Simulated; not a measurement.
# BP (F-43m): V_B, q = −3, part 2 of 2

Aim: the structure, spin and electronic states of V_B in BP (F-43m) with charge −3. The model is a cell of 54 host atoms with 1 B taken out.

Plane-wave PAW DFT, r2SCAN; relaxation and single points of a defect supercell at fixed charge in a uniform background.

So far: The starting structure; Relaxing the atoms, r2SCAN.

## (3) Levels and charges at this geometry

Level of this step: plane-wave PAW DFT, r2SCAN; single point of a charged defect supercell on the structure relaxed with r2SCAN; PAW set soft_1.

This run also reports how far each state near the gap is spread.

Contents of qm3.point/input.yaml:

```yaml
crystal:
  checkpoint: "../qm3.relax.run"
  host: checkpoint
total_charge: -3
basis:
  ecutwfc: 500
  xc_grid: 2
hamiltonian:
  xc: r2scan
  pseudopotentials: { kind: paw, paw: { folder: soft_1 } }
kpoints:
  mp_grid: { grid: [2, 2, 2], shift: [0.5, 0.5, 0.5] }
scf:
  occupations: { method: fixed }
  max_iter: 100
output:
  forces: true
  eigenvalues: true
  charged_corrections:
    epsilon: 9.31
    static_epsilon: 9.42
    defect_position: [0.666667, 0.333333, 0.666667]
  eigenstates: { localisation: true }
  populations: true
checkpoint:
  read: "../qm3.relax.run"
  write: "../qm3.point.run"
  compress: false
  write_wavefunctions: false
  write_every: 100000
```

On the command line:

```console
dft run input.yaml --threads 4 --pin off --max-ram 7536MiB --backend cpu --events-out ev --progress --plain --runs-dir out
```

Numbers of over 12 decimals in the logs are rounded to 6 here.

What it wrote:

```text
[...]
crystal.checkpoint: the structure is that of <dir>, a `relax` run, at its step 5: its result, under r2scan at a charge of -3 e; 53 atoms read, 0 with a starting moment; crystal.structure_sha256 for this input is
[...]
Crystal: 53 atoms, lattice volume = 658.912 Å³
Basis set: ecut = 500 eV, 16625 PW (Γ), exchange–correlation on 144×144×144 points (8 copies of the dense FFT grid, shifted against one another)
Bands: 161, of which v1, the nominal top of the filled ones, is band 108 counted from 1 (107 counted from 0)
Symmetry: 1 space group operations
[...]
k-points: 4 of 8 (time reversal used)
[...]
SCF iter   1: F=—  HF=-24561.580306 eV  |F-HF|=—  |Δ(HF+E_count)|=         —  Δρ=1.93e-6  dr2=2.34e-8  dr2_τ=4.15e-10  ethr=3.43e-11  ⟨swp⟩=3.0  Hψ=1521  notcnv=0
[...]
SCF iter   2: F=-24561.580306 eV  HF=-24561.580306 eV  |F-HF|=7.26e-9  |Δ(HF+E_count)|=   1.08e-8  Δρ=1.25e-6  dr2=9.64e-9  dr2_τ=1.46e-10  ethr=1.08e-11  ⟨swp⟩=4.0  Hψ=1253  notcnv=0
SCF 1 converged in 2 iterations: F = -24561.580306 eV  dr2 = 9.64e-9
[...]
SCF converged after 2 iterations
Free energy (F): -24561.580306 eV
[...]
Internal energy: -24561.580306 eV  (E = F + TS)
E sigma→0 (E₀):  -24561.580306 eV
Fermi energy:    9.534083 eV
[...]
--- Forces (eV/Å), atoms counted from 1 ---
  atom   1  B     -0.00091145     0.00014151    -0.00209968
  atom   2  P      0.00049572    -0.00047373     0.00178816
  [... 2 atoms left out ...]
  atom   5  B      0.00072168    -0.00168916    -0.00946617
  [... 5 atoms left out ...]
  atom  11  B      0.00588181     0.00000398     0.00098675
  [... 10 atoms left out ...]
  atom  22  P     -0.00037471     0.00318921     0.00236738
  [... 1 atom left out ...]
  atom  24  P     -0.00192989     0.00304425     0.00143417
  [... 3 atoms left out ...]
  atom  28  P      0.00419506     0.00144955    -0.00154919
  atom  29  B      0.01020703    -0.00451580    -0.00464835
  [... 7 atoms left out ...]
  atom  37  B     -0.00300399    -0.00527384     0.00507902
  [... 2 atoms left out ...]
  atom  40  P      0.00371639    -0.00017841    -0.00225879
  atom  41  B     -0.00330226     0.01252589    -0.00089797
  [... 3 atoms left out ...]
  atom  45  B     -0.00129876     0.00064280     0.01124489
  [... 8 atoms left out ...]
  max |Σ_I F_I| component: 1.49e-3 eV/Å
--- Charged-cell corrections in eV (Makov–Payne, q = -3.000 e, ε = 9.310 of the electrons, 9.420 with the ions) ---
[...]
E_corr1          = +2.310176  (monopole, q²α_M/2εL)
  F Makov-Payne    = n/a  (the rows are of the electrons' constant alone; dft place-levels tells what screens the charge)
[...]
--- Band table (eV) ---
[...]
[... further k-points left out ...]
--- Löwdin populations: 53 sites ---
  site symbol       q [e]
     0      B      3.6255
     1      P      4.3663
  [... 2 atoms left out ...]
     4      B      3.6309
  [... 5 atoms left out ...]
    10      B      3.6313
  [... 10 atoms left out ...]
    21      P      4.7637
  [... 1 atom left out ...]
    23      P      4.7659
  [... 3 atoms left out ...]
    27      P      4.7657
    28      B      3.6319
  [... 7 atoms left out ...]
    36      B      3.6307
  [... 2 atoms left out ...]
    39      P      4.7656
    40      B      3.6318
  [... 3 atoms left out ...]
    44      B      3.6318
  [... 8 atoms left out ...]
  spilling = 0.008538 (of n_electrons = 216.000000)
```

Wall time 24 s (4 threads of Arm Neoverse V1, shared host); peak memory 2.6 GiB.

States next to the filling edge at the first k-point, on the run's own zero (eigenstates.tsv). The participation number counts the atoms that a state is spread over, of 53; bands count from 0.

```csv
spin,band,energy (eV),occupation,participation,largest share on,share
both,102,7.227,2.00,48.2,P47,0.03
both,103,7.885,2.00,45.9,P24,0.03
both,104,7.886,2.00,45.9,P40,0.04
both,105,8.979,2.00,6.4,P22,0.37
both,106,9.534,2.00,8.3,P40,0.26
both,107,9.534,2.00,8.3,P28,0.30
both,108,10.293,0.00,50.4,P24,0.03
both,109,10.293,0.00,50.4,P28,0.03
both,110,10.310,0.00,48.8,P14,0.03
both,111,10.543,0.00,46.0,P6,0.03
both,112,10.543,0.00,46.0,P10,0.03
```

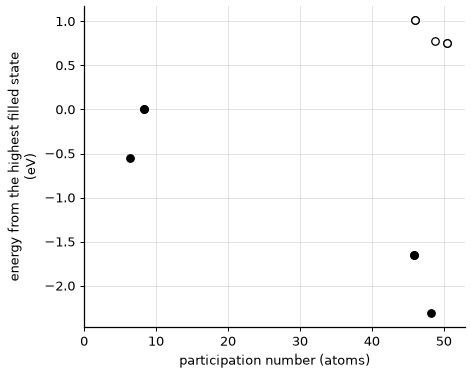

States next to the filling edge at the first k-point: energy against spread. Filled marks are occupied, open marks empty.

Under r2SCAN at the first k-point of a 2×2×2 shifted mesh, the highest filled state is spread over 8 of 53 atoms, and the lowest empty one, 0.76 eV above it, is spread over 50 of 53 atoms.

Valence electrons by atom (Löwdin), nearest atoms first, with the excess over far atoms of the same element, which can also hold differences between inequivalent host sites (the log counts sites from 0):

```csv
atom,distance from the centre (Å),electrons,excess
P22,1.92,4.764,0.388
P40,1.94,4.766,0.390
P24,1.94,4.766,0.390
P28,1.95,4.766,0.390
B41,3.24,3.632,0.004
B45,3.24,3.632,0.004
B29,3.24,3.632,0.004
B5,3.24,3.631,0.003
```

From the caveats of place-levels on the r2SCAN run of this state at a 2×2×2 shifted mesh, each cut to its opening words:

- charge −3: it parts from the run at its places by a charge that spreads by about 1.4 Å along one vector (1.4 Å or more is wide), by its potential at epsilon 9.31, taken [...]
- charge −3: a band-filling correction moves a carrier to the host's band edge, which changes its energy by -0.582 eV
- charge −3: its alignment with the host at atomic sites is doubtful: the mean over the far sites moves by +0.2836 eV from their farther parts to their nearer, more than [...]

## (4) Outcome

```
charge                                                                 : −3
total moment                                                           : none, the run has no spin polarisation
energy gained in the first finished relaxation of this state as set up : 1.56 eV, from the randomly displaced start
largest displacement from the ideal sites                              : 0.07 Å
atoms nearest to the centre                                            : P 1.92, P 1.94, P 1.94, P 1.95, B 3.24, B 3.24, B 3.24, B 3.24, B 3.24, B 3.24, B 3.24, B 3.25, B 3.25, B 3.25 Å
highest filled state at the first k-point                              : spread over 8 of 53 atoms
lowest empty state at the first k-point                                : 0.76 eV above it, spread over 50 of 53 atoms
```

In words: At charge −3 the cell relaxes by 1.56 eV from its start (a figure that depends in part on that start) in its first finished relaxation; after the last one (r2SCAN) atoms stand up to 0.07 Å from the ideal sites; at the first k-point the highest filled state is spread over 8 of 53 atoms and the lowest empty one lies 0.76 eV above it. place-levels (r2SCAN) holds charge −3 at 0 μB (lowest) and 2 μB (0.69 eV over the lowest), and puts (−2/−3) at 1.50 eV (with band filling) (no change of the lowest state) above the valence top, with a gap of 1.47 eV. The energy fell by 1.557 eV from the randomly displaced start; against the sites as typed, P22 ends farthest off, by 0.07 Å, once the mean shift is taken out. Against a neutral run at the same places, place-levels reads the difference in charge as wide (1.43 Å where it is widest against the cell, wide from 1.38 Å); the carrier so read can be that of either run. Under r2SCAN at a 2×2×2 shifted mesh, the place-levels run that reads this state adds a band-filling term of -0.58 eV, which it does where it finds carriers beyond a band edge of the host. Keep in mind: r2SCAN makes the gap too small and tends to spread out bound carriers.

[Logs are printed without paths, hosts, clocks, repeated set-up lines and the standing remarks that a program may print on its own settings, such as how far it seeks lower states.]

[Hosts, paths, dates, database ids (printed as entryN), source tags and the programs' standing remarks are cut or masked in the printed files.]

[A defect's name tells the site on which it was built; relaxed atoms can leave that site.]

[For some hosts the program warned that the k-mesh of the response run may be too coarse for force constants and the static dielectric constant; such warnings are not shown here.]
